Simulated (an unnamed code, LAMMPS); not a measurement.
## Convergence of a linear-scaling basis for glassy 65SiO2-29K2O-6TiO2 (mol %) (93 atoms)

Wanted: errors and times of a linear-scaling basis for glassy 65SiO2-29K2O-6TiO2 (mol %) (93 atoms). A setting counts as converged where the r.m.s. difference of forces stays under 1 % of the r.m.s. force.

Calculated with the unnamed code; Kohn-Sham DFT, PBE, PAW (set soft_2), plane waves.

**1. The structure**

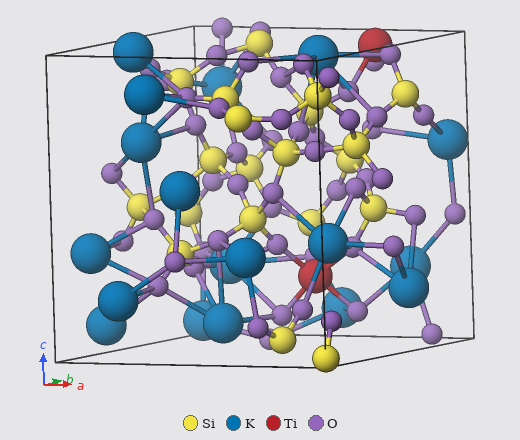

The starting structure, seen slightly off an axis (silicon yellow, potassium blue, titanium red, oxygen purple). Some periodic images of atoms are drawn too.

The cell holds 93 atoms: 20 Si, 18 K, 2 Ti and 53 O. Cell: a = 11.331 Å, b = 11.331 Å, c = 11.331 Å, α = 90.0°, β = 90.0°, γ = 90.0°. 93 atoms (20 Si, 18 K, 2 Ti, 53 O) placed at random at 2.48 g/cm³, melted at 4000 K for 10 ps at fixed volume with the Morse and Coulomb pair potential with partial charges (Pedone, Malavasi, Menziani, Cormack and Segre, J. Phys. Chem. B 110, 11780 (2006)). Quenched from 4000 K to 300 K at 50 K/ps and fixed volume, held 10 ps at zero pressure.

Before any run, some limits are plain. The quench rate of 50 K/ps is many orders above laboratory rates, so the cell is likely richer in defects and strain than a real sample. The starting topology of bonds comes from the classical model, and needn't be the one that DFT or experiment would give. Sampling is at Γ alone, for a cell whose shortest periodic width is 11 Å.

**2. The classical run that made the cell**

A classical potential makes the cell.

This step: classical MD, Morse and Coulomb pair potential with partial charges (Pedone, Malavasi, Menziani, Cormack and Segre, J. Phys. Chem. B 110, 11780 (2006)) (LAMMPS 22 Jul 2025 - Update 4).

The input, in.lmp:

```
# melt-quench of Si20K18Ti2O53
units metal
atom_style charge
boundary p p p
region box block 0 11.3955 0 11.3955 0 11.3955
create_box 4 box
mass 1 28.0850   # Si
mass 2 39.0983   # K
mass 3 47.8670   # Ti
mass 4 15.9990   # O
create_atoms 1 random 20 6076 NULL overlap 1.5 maxtry 2000
create_atoms 2 random 18 6083 NULL overlap 1.5 maxtry 2000
create_atoms 3 random 2 6090 NULL overlap 1.5 maxtry 2000
create_atoms 4 random 53 6097 NULL overlap 1.5 maxtry 2000
pair_style hybrid/overlay pedone 5.5 coul/long 8.0
pair_coeff * * coul/long
pair_coeff 1 4 pedone 0.340554 2.006700 2.100000 1   # Si-O
pair_coeff 2 4 pedone 0.011612 2.062605 3.305308 5   # K-O
pair_coeff 3 4 pedone 0.024235 2.254703 2.708943 1   # Ti-O
pair_coeff 4 4 pedone 0.042395 1.379316 3.618701 22   # O-O
set type 1 charge 2.4
set type 2 charge 0.6
set type 3 charge 2.4
set type 4 charge -1.2
kspace_style pppm 1.0e-4
neigh_modify delay 0 every 1 check yes
thermo_style custom step time temp pe press density
thermo_modify norm yes
timestep 0.002
thermo 100
min_style cg
minimize 1e-4 1e-4 200 2000
reset_timestep 0
velocity all create 4000 6077 mom yes dist gaussian
# [... 11 lines left out ...]
fix md all nvt temp 4000 300 0.2
run 37000 post no
unfix md
thermo 1666
fix md all npt temp 300 300 0.2 iso 0 0 2
run 5000 post no
unfix md
write_dump all custom glass.dump id type xs ys zs modify sort id
```

The run is started by

```
$ lmp -in in.lmp -log none -nocite
```

Numbers of over 12 decimals in the logs are rounded to 6 here.

Log:

```text
LAMMPS (22 Jul 2025 - Update 4)
Created orthogonal box = (0 0 0) to (11.3955 11.3955 11.3955)
Created 20 atoms
Created 18 atoms
Created 2 atoms
Created 53 atoms
PPPM initialization ...
  G vector (1/distance) = 0.3783328
  grid = 12 12 12
  estimated relative force accuracy = 5.9351328e-05
   Step          Time           Temp          PotEng         Press         Density
         0   0              0              0.069257252    634771.97      2.4789866
        97   0.194          0             -13.283979      8785.8562      2.4789866
Minimization stats:
  Stopping criterion = energy tolerance
  Energy initial, next-to-last, final =
     0.069257251923867  -13.2827626822757  -13.2839787300401
  Force two-norm initial, final = 278.19639 2.4643584
  Iterations, force evaluations = 97 120
   Step          Time           Temp          PotEng         Press         Density
         0   0              4000          -13.283979      43120.409      2.4789866
       500   1              2217.8071     -13.004887      37164.117      2.4789866
      1000   2              2381.8997     -13.126958      12088.043      2.4789866
   Step          Time           Temp          PotEng         Press         Density
      1000   2              2381.8997     -13.126958      12088.043      2.4789866
      1666   3.332          4739.9746     -12.848156      42286.459      2.4789866
      2499   4.998          3616.9939     -12.767972      50476.197      2.4789866
      3332   6.664          4186.7481     -12.85988       38050.361      2.4789866
      4165   8.33           4305.4198     -12.764297      39151.525      2.4789866
      4998   9.996          4206.3937     -12.790632      71888.725      2.4789866
      5831   11.662         3502.2795     -12.745244      33464.309      2.4789866
[... 1 line left out ...]
   Step          Time           Temp          PotEng         Press         Density
[... 12 lines left out ...]
   Step          Time           Temp          PotEng         Press         Density
[... 1 line left out ...]
     43316   86.632         307.94561     -13.411061     -2613.5661      2.5249453
     44982   89.964         290.71911     -13.39948       1642.1368      2.5241165
     46648   93.296         257.31129     -13.413825     -2062.7733      2.556173
     48000   96             331.17889     -13.401602      2050.1861      2.5214398
```

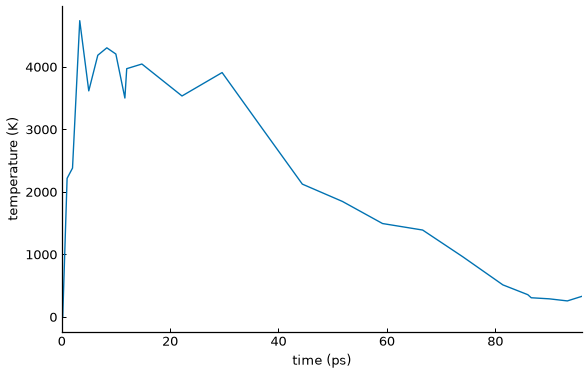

Temperature, plotted against time.

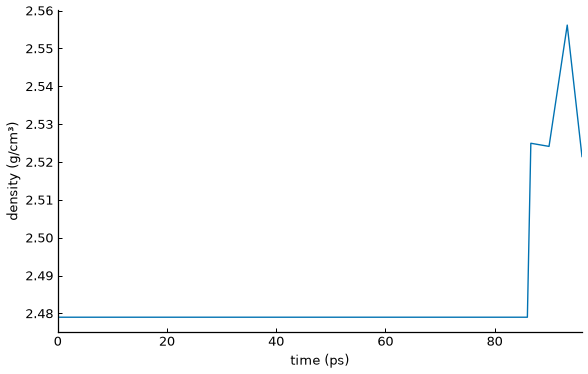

Density, plotted against time.

**3. Plane-wave single point**

This run is the reference for what follows, at a cutoff of 420 eV.

The input, input.yaml:

```yaml
crystal:
  lattice:
    - [11.33118, 0.0, 0.0]
    - [0.0, 11.33118, 0.0]
    - [0.0, 0.0, 11.33118]
  atoms:
    - { symbol: Si, position: [0.98645, 0.02582, 0.02804] }
    - { symbol: Si, position: [0.45877, 0.91533, 0.37526] }
    - { symbol: Si, position: [0.40528, 0.69911, 0.97996] }
    - { symbol: Si, position: [0.19791, 0.53698, 0.86692] }
    - { symbol: Si, position: [0.26793, 0.85718, 0.55509] }
    - { symbol: Si, position: [0.47787, 0.48676, 0.4286] }
    - { symbol: Si, position: [0.07667, 0.46406, 0.46348] }
    - { symbol: Si, position: [0.031, 0.86828, 0.40441] }
    - { symbol: Si, position: [0.63217, 0.44526, 0.65117] }
    - { symbol: Si, position: [0.68164, 0.29146, 0.05739] }
    - { symbol: Si, position: [0.26936, 0.37327, 0.32338] }
    - { symbol: Si, position: [0.89802, 0.43467, 0.68145] }
    - { symbol: Si, position: [0.27691, 0.5977, 0.60637] }
    - { symbol: Si, position: [0.62562, 0.88378, 0.58619] }
    - { symbol: Si, position: [0.80609, 0.70452, 0.44928] }
    - { symbol: Si, position: [0.50747, 0.27452, 0.8399] }
    - { symbol: Si, position: [0.58554, 0.69574, 0.76082] }
    - { symbol: Si, position: [0.95757, 0.66696, 0.82812] }
    - { symbol: Si, position: [0.8735, 0.23103, 0.86206] }
    - { symbol: Si, position: [0.67486, 0.05259, 0.80126] }
    - { symbol: K, position: [0.00835, 0.3345, 0.09044] }
    - { symbol: K, position: [0.21929, 0.03529, 0.20015] }
    - { symbol: K, position: [0.26377, 0.7087, 0.25821] }
    - { symbol: K, position: [0.18438, 0.28659, 0.69226] }
    - { symbol: K, position: [0.38958, 0.42662, 0.09475] }
    - { symbol: K, position: [0.71372, 0.53303, 0.96244] }
    - { symbol: K, position: [0.18276, 0.84334, 0.82168] }
    - { symbol: K, position: [0.93511, 0.98297, 0.64813] }
    - { symbol: K, position: [0.52118, 0.98927, 0.09337] }
    - { symbol: K, position: [0.95236, 0.6588, 0.19701] }
    - { symbol: K, position: [0.39788, 0.14876, 0.55053] }
    - { symbol: K, position: [0.34417, 0.0285, 0.87584] }
    - { symbol: K, position: [0.78128, 0.43784, 0.36021] }
    - { symbol: K, position: [0.60971, 0.19035, 0.33295] }
    - { symbol: K, position: [0.78348, 0.98163, 0.23405] }
    - { symbol: K, position: [0.19971, 0.22409, 0.99251] }
    - { symbol: K, position: [0.03464, 0.1972, 0.33692] }
    - { symbol: K, position: [0.12316, 0.77862, 0.06443] }
    - { symbol: Ti, position: [0.76515, 0.82413, 0.96835] }
    - { symbol: Ti, position: [0.58753, 0.69673, 0.22513] }
    - { symbol: O, position: [0.34567, 0.85467, 0.4294] }
    - { symbol: O, position: [0.47954, 0.65918, 0.09911] }
    - { symbol: O, position: [0.93431, 0.32829, 0.77587] }
    - { symbol: O, position: [0.28948, 0.73639, 0.61772] }
    - { symbol: O, position: [0.25063, 0.4927, 0.26941] }
    - { symbol: O, position: [0.55908, 0.13692, 0.82495] }
    - { symbol: O, position: [0.09437, 0.84355, 0.28113] }
    - { symbol: O, position: [0.3437, 0.82011, 0.00322] }
    - { symbol: O, position: [0.89196, 0.69318, 0.95245] }
    - { symbol: O, position: [0.65614, 0.98604, 0.67864] }
    - { symbol: O, position: [0.29428, 0.96795, 0.63539] }
    - { symbol: O, position: [0.37371, 0.25712, 0.84445] }
    - { symbol: O, position: [0.96265, 0.14713, 0.93129] }
    - { symbol: O, position: [0.65833, 0.17206, 0.10784] }
    - { symbol: O, position: [0.6941, 0.77706, 0.10502] }
    - { symbol: O, position: [0.54902, 0.93047, 0.48106] }
    - { symbol: O, position: [0.18628, 0.35233, 0.43538] }
    - { symbol: O, position: [0.78971, 0.1346, 0.79262] }
    - { symbol: O, position: [0.99762, 0.42216, 0.57576] }
    - { symbol: O, position: [0.54782, 0.79233, 0.66557] }
    - { symbol: O, position: [0.11294, 0.98407, 0.99631] }
    - { symbol: O, position: [0.97128, 0.09837, 0.1422] }
    - { symbol: O, position: [0.42901, 0.04426, 0.33088] }
    - { symbol: O, position: [0.39575, 0.5431, 0.53479] }
    - { symbol: O, position: [0.00206, 0.47489, 0.35059] }
    - { symbol: O, position: [0.57136, 0.31972, 0.95883] }
    - { symbol: O, position: [0.40635, 0.37962, 0.3677] }
    - { symbol: O, position: [0.09542, 0.63428, 0.86004] }
    - { symbol: O, position: [0.51119, 0.58606, 0.33712] }
    - { symbol: O, position: [0.49063, 0.68225, 0.87194] }
    - { symbol: O, position: [0.16849, 0.56148, 0.5154] }
    - { symbol: O, position: [0.6867, 0.95508, 0.90287] }
    - { symbol: O, position: [0.76449, 0.39835, 0.66285] }
    - { symbol: O, position: [0.72546, 0.8101, 0.53357] }
    - { symbol: O, position: [0.95905, 0.78233, 0.74746] }
    - { symbol: O, position: [0.58555, 0.43186, 0.52032] }
    - { symbol: O, position: [0.95372, 0.98255, 0.40659] }
    - { symbol: O, position: [0.70764, 0.73903, 0.82393] }
    [... 9 atom lines left out ...]
    - { symbol: O, position: [0.25189, 0.53333, 0.72676] }
    - { symbol: O, position: [0.72709, 0.69879, 0.32159] }
    - { symbol: O, position: [0.93083, 0.75653, 0.42292] }
    - { symbol: O, position: [0.3021, 0.59884, 0.94782] }
    - { symbol: O, position: [0.79259, 0.28944, 0.95843] }
    - { symbol: O, position: [0.70135, 0.3958, 0.14576] }
kpoints:
  mp_grid: { grid: [1, 1, 1] }
hamiltonian:
  xc: pbe
scf:
  occupations: { method: fixed }
output:
  forces: true
  stress: true
  populations: true
  dos:
    method: { smearing: { sigma: 0.15 } }
    de: 0.1
    projected: { site_lists: { K: [K], O: [O], Si: [Si], Ti: [Ti] } }
  eigenvalues: true
  write_density: true
  write_potential: true
  volumetric_format: npy
  elf: true
```

The run is started by

```
$ dft run input.yaml --threads 4 --pin off --max-ram 8192MiB --backend cpu --events-out ev --progress --plain --runs-dir out
```

Log:

```text
Engine: dft, aarch64-unknown-linux-gnu
Pseudopotentials: kind: paw
Pseudopotential: Si, paw, valence charge 4, recommended cutoff 420 eV (normal), Si.paw
Pseudopotential: K, paw, valence charge 9, recommended cutoff 420 eV (normal), K.paw
Pseudopotential: Ti, paw, valence charge 12, recommended cutoff 420 eV (normal), Ti.paw
Pseudopotential: O, paw, valence charge 6, recommended cutoff 420 eV (normal), O.paw
[... 5 lines on functional and potentials left out ...]
Crystal: 93 atoms, lattice volume = 1454.874 Å³
Basis set: ecut = 420 eV, 28425 PW (Γ), exchange–correlation on 160×160×160 points (8 copies of the dense FFT grid, shifted against one another)
Bands: 385, of which v1, the nominal top of the filled ones, is band 292 counted from 1 (291 counted from 0)
Symmetry: 1 space group operations
Space group: P1 (ITA 1), of the structure as read, at distance tolerance 1.1e-4 Å
k-points: 1
[... 9 lines on functional and potentials left out ...]
Initial density: superposition of atomic densities (neutral atoms: chi_scale 0, normalization atom), corrected by the library's trained network
Initial wavefunctions: pseudopotential atomic-orbital guess
Functional: x = pbe(κ = 0.804, μ = 0.219515), c = pbe(β = 0.066725)
SCF iter   1: F=—  HF=-75561.065170 eV  |F-HF|=—  |Δ(HF+E_count)|=         —  Δρ=2.47e-3  dr2=1.70e-1  ethr=1.77e-3  ⟨swp⟩=4.0  Hψ=1462  notcnv=0  defer=90
preconditioner: auto → Resta (q_TF=auto, 2.343 Å⁻¹)  ε∞=3.2  [insulator: Δε(μ)=1.824 eV  Ē_g=15.055 eV  n_scr=304 (ndim 8)  ℏωp=22.5 eV  f_vac=0.147  ε∞_Penn≈3.2]
SCF iter   2: F=—  HF=-75561.045546 eV  |F-HF|=—  |Δ(HF+E_count)|=   1.96e-2  Δρ=1.41e-3  dr2=4.03e-2  ethr=2.91e-5  ⟨swp⟩=2.0  Hψ=660  notcnv=0  defer=91
SCF iter   3: F=—  HF=-75561.042642 eV  |F-HF|=—  |Δ(HF+E_count)|=   2.90e-3  Δρ=7.04e-4  dr2=1.46e-2  ethr=6.90e-6  ⟨swp⟩=2.0  Hψ=516  notcnv=0  defer=91
SCF iter   4: F=—  HF=-75561.041114 eV  |F-HF|=—  |Δ(HF+E_count)|=   1.53e-3  Δρ=4.38e-4  dr2=4.06e-3  ethr=2.49e-6  ⟨swp⟩=2.0  Hψ=592  notcnv=0  defer=91
SCF iter   5: F=—  HF=-75561.040711 eV  |F-HF|=—  |Δ(HF+E_count)|=   4.04e-4  Δρ=2.07e-4  dr2=8.71e-4  ethr=6.95e-7  ⟨swp⟩=2.0  Hψ=592  notcnv=0  defer=91
SCF iter   6: F=—  HF=-75561.040750 eV  |F-HF|=—  |Δ(HF+E_count)|=   3.97e-5  Δρ=8.54e-5  dr2=1.29e-4  ethr=1.49e-7  ⟨swp⟩=2.0  Hψ=591  notcnv=0  defer=90
SCF iter   7: F=—  HF=-75561.040781 eV  |F-HF|=—  |Δ(HF+E_count)|=   3.05e-5  Δρ=2.87e-5  dr2=1.77e-5  ethr=2.21e-8  ⟨swp⟩=2.0  Hψ=529  notcnv=0  defer=89
SCF iter   8: F=—  HF=-75561.038553 eV  |F-HF|=—  |Δ(HF+E_count)|=   2.23e-3  Δρ=2.14e-5  dr2=7.73e-6  ethr=3.03e-9  ⟨swp⟩=2.0  Hψ=673  notcnv=0  defer=88
SCF iter   9: F=—  HF=-75561.038553 eV  |F-HF|=—  |Δ(HF+E_count)|=   9.83e-8  Δρ=1.03e-5  dr2=1.98e-6  ethr=1.32e-9  ⟨swp⟩=2.0  Hψ=590  notcnv=0  defer=88
SCF iter  10: F=—  HF=-75561.038553 eV  |F-HF|=—  |Δ(HF+E_count)|=   1.77e-7  Δρ=4.23e-6  dr2=3.00e-7  ethr=3.40e-10  ⟨swp⟩=2.0  Hψ=590  notcnv=0  defer=88
SCF iter  11: F=-75561.038553 eV  HF=-75561.038553 eV  |F-HF|=8.61e-9  |Δ(HF+E_count)|=   2.26e-8  Δρ=1.49e-6  dr2=4.50e-8  ethr=1.71e-11  ⟨swp⟩=22.0  Hψ=4067  notcnv=0
SCF 1 converged in 11 iterations: F = -75561.038553 eV  dr2 = 4.50e-8
  greatest PAW one-centre occupation: 0.999 electrons in one spin orbital (limit 2), on the Ti atom at site 38 (counted from 0), in its partial waves of l = 0
WARN: The input density's exchange-correlation potential varies sharply where the density is thin. Do not read a vacuum level from v_tot or v_xc, or from such a field of the output density. On a cell that repeats whose density bears no net charge and no dipole along the vacuum's axis use v_es (v_loc + v_h of the components); [...]
SCF converged after 11 iterations
Free energy (F): -75561.038553 eV
Harris-Foulkes:  -75561.038553 eV  (|F-HF|=8.61e-9)
Internal energy: -75561.038553 eV  (E = F + TS)
E sigma→0 (E₀):  -75561.038553 eV
Fermi energy:    4.895815 eV
--- Per-component energies (eV) ---
  E_band       = -3606.053008
  E_kinetic    = 15506.013678
  E_local      = -41772.117206  (includes V_loc(G=0)·N_el)
  E_nonlocal   = 3276.106522
  E_hartree    = 15730.394006
  E_xc         = -7712.165999
  E_vxc        = -9229.038647  (∫ρ·V_xc dr)
  E_paw        = -34842.697884  (= ΣΔE_a)
  E_vpaw       = -2847.932278  (= ΣTr[D̂ρ^β])
  E_aug_tail   = 0.134911  (compensation charges beyond the density's cutoff)
  E_ewald      = -25746.706582
  E_smearing   = -0.000000  (= −TS)
  E_closure    = -0.000000  (closes the sum)
  Σ components = -75561.038553   (vs F -75561.038553, Δ=0.00e0)
--- Forces (eV/Å), atoms counted from 1 ---
  atom   1  Si    -1.58636736     2.13634550    -1.44120660
  atom   2  Si    -0.31275780     1.03164703    -0.26330746
  atom   3  Si    -0.39163598    -1.26569309     0.95692443
  atom   4  Si     1.16603158     1.17279090    -0.80802015
  atom   5  Si    -0.94853315     2.57879721    -2.43354964
  atom   6  Si    -0.99754774     0.85396739     2.84807694
  atom   7  Si     2.83612930    -0.34752617    -0.11342617
  atom   8  Si    -0.29554732    -1.46304603    -0.40283300
  atom   9  Si    -0.34982505    -0.49806878     0.78529892
  atom  10  Si     0.16555777     2.07682134    -2.80211873
  atom  11  Si    -0.89263524    -1.32685869    -1.05252042
  atom  12  Si     1.66961843     1.30180412     0.41483127
  atom  13  Si     0.32299029    -2.09056298    -3.80557141
  atom  14  Si    -0.67341200    -1.68374950     1.87403054
[...]
atom  92  O     -0.29576775     1.91697240     1.11651011
  atom  93  O      0.28158662     1.43508703     1.01079966
  max |Σ_I F_I| component: 5.80e-5 eV/Å
--- Stress (GPa, compression-positive) ---
        5.779603      -0.688185      -0.348839
       -0.688186       7.422152      -0.496649
       -0.348838      -0.496649       4.293045
  P = ⅓ Tr σ = 5.8316 GPa (58.316 kbar)
--- Band table (eV) ---
  k-point 0: bands = ["-53.3807", "-52.6155", "-29.8333", "-29.5660", [... 369 levels ...], "12.5996", "12.6140", "12.6771", "12.7293", "12.7413", "12.7692", "12.7959", "12.8151", "12.8511", "12.9157", "12.9250", "12.9689"]
--- Löwdin populations: 93 sites ---
  site symbol       q [e]
     0     Si      2.4034
     1     Si      2.3505
     2     Si      2.3646
[...]
92      O      6.9950
  spilling = 0.010352 (of n_electrons = 584.000000)
```

Run time: 29 s. Hardware: 4 threads of Arm Neoverse V1, shared host; peak memory 1.9 GiB; 1.9 min of CPU time.

The column dr2 measures how far the density is from self-consistency, as an energy; F and HF (Harris–Foulkes) agree once it is small.

The program notes that the exchange-correlation potential is rough where the density is thin.

Read from the output:

* free energy: -75561.0386 eV
* free energy per atom: -812.4843 eV/atom
* SCF cycles: 11
* pressure: 5.832 GPa
* r.m.s. force component: 1.287 eV/Å
* longest force: 5.968 eV/Å
* Fermi energy: 4.896 eV
* gap (highest filled to lowest empty level): 1.456 eV
* spilling of the projection: 0.01035

The r.m.s. force component of 1.3 eV/Å sets the scale for the differences below.

(Continued in part 2 of 3.)

[Logs are printed without paths, hosts, clocks, repeated set-up lines and the standing remarks that a program may print on its own settings, such as how far it seeks lower states.]

[Hosts, paths, dates, database ids (printed as entryN), source tags and the programs' standing remarks are cut or masked in the printed files.]
